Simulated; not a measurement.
Run report: TcOF4 (charge −1), single-point calculation

- system: TcOF4, charge −1
- method: UKS r2SCAN-D4/def2-TZVPD

The geometry comes from this level: PBE0-D4/def2-SVPD.

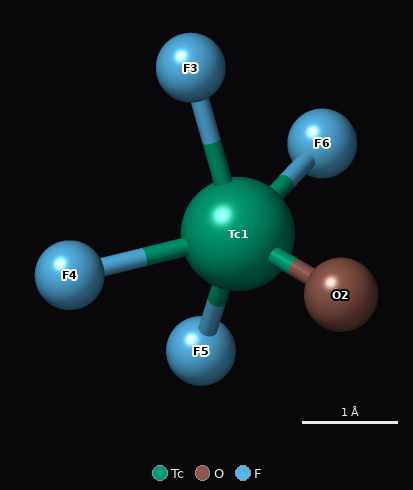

Fig. 1: The structure as given in the input (ball-and-stick view, seen at a tilt; atoms are numbered from 1 in the order of the input). Sticks mark near contacts. Bond lengths as drawn: F–Tc 1.91 Å and O–Tc 1.62 Å.

**Input**
```yaml
crystal:
  periodic: [false, false, false]
  atoms:
    - {symbol: Tc, position_ang: [0.000350, -0.000671, 0.170546]}
    - {symbol: O, position_ang: [0.003675, -0.007064, 1.794769]}
    - {symbol: F, position_ang: [1.786812, 0.013592, -0.495859]}
    - {symbol: F, position_ang: [-0.012675, 1.790562, -0.483360]}
    - {symbol: F, position_ang: [-1.788856, -0.009729, -0.488567]}
    - {symbol: F, position_ang: [0.010694, -1.786690, -0.497529]}
basis:
  gaussian: {orbitals: def2-TZVPD, initial_orbitals: start.molden}
total_charge: -1
magnetization: {spin_polarized: true, initial_magnetization: 0}
hamiltonian: {xc: r2scan, dispersion: d4}
scf: {omitted_lower_state_checks: [starts]}
output: {orbitals: {seedname: orbitals}}
```

Run on 4 threads of Arm Neoverse V2, 23 GiB of memory available, shared host.

Run as:
```bash
dft run in.yaml --threads 4 --pin off --events-out ev --progress --plain --max-ram 3916MiB
```

**The program's output**
```
Functional definition: r2SCAN
  name "r2SCAN"
  cite "Furness, Kaplan, Ning, Perdew & Sun, J. Phys. Chem. Lett. 11, 8208 (2020) doi:10.1021/acs.jpclett.0c02405"
  cite "Furness, Kaplan, Ning, Perdew & Sun, J. Phys. Chem. Lett. 11, 9248 (2020) doi:10.1021/acs.jpclett.0c03077"
  parent r2scan
  parameter k0 = 0.174
  parameter k1 = 0.065
  parameter a1 = 4.9479
  exchange = r2scan_x(k0 = k0, k1 = k1, a1 = a1)
  correlation = r2scan_c
these checks for a lower state are left out or cut short: starts
1326 factors; their error is unknown
mean field evaluation 1: about -15122.2831 eV, gradient 4.8e0 eV
mean field evaluation 2: about -15122.3630 eV, gradient 7.6e-2 eV
mean field evaluation 4: about -15122.3623 eV, gradient 1.0e-4 eV
mean field evaluation 8: about -15122.3623 eV, gradient 1.5e-5 eV
mean field -15122.36226337 eV, -555.7365628734 hartree, gradient 8.9e-6 eV, S^2 0.000000; 0 other end points of the search recorded, 0 dependent functions left out
reference -15122.36229594 eV, -555.7365640706 hartree; 30, 30 occupied and 210, 210 virtual orbitals, 1326 factors
Total energy: -15122.40270053 eV, -555.7380489117 hartree
Checks for a lower state left out: starts
```

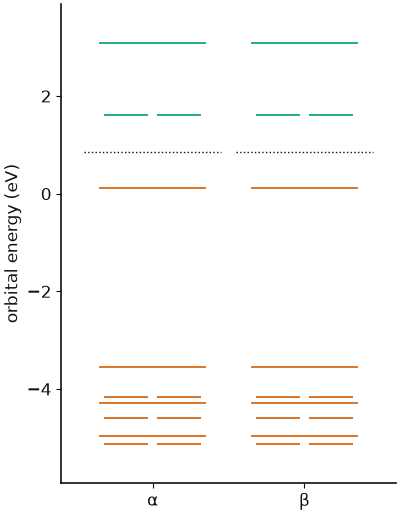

Fig. 2: Orbital energies near the frontier for α and β spins; the dotted line parts filled from empty levels, and levels within 0.02 eV of each other stand side by side. α: highest filled 0.11 eV, lowest empty 1.61 eV, 1.50 eV apart; β: highest filled 0.11 eV, lowest empty 1.61 eV, 1.50 eV apart.

**Summary**

```tsv
quantity	value
outcome	converged
total energy	−15122.4027 eV
mean-field energy	−15122.3623 eV
dispersion energy	−0.0404 eV
SCF solution under orbital rotations	stable
HOMO	0.11 eV
LUMO	1.61 eV
wall time	23 s (CPU time 88 s)
peak memory	0.81 GiB
```

**Remarks**

The highest filled orbital lies above zero: either the extra electron isn't bound at this level, or the self-interaction error of the functional lifts the level.
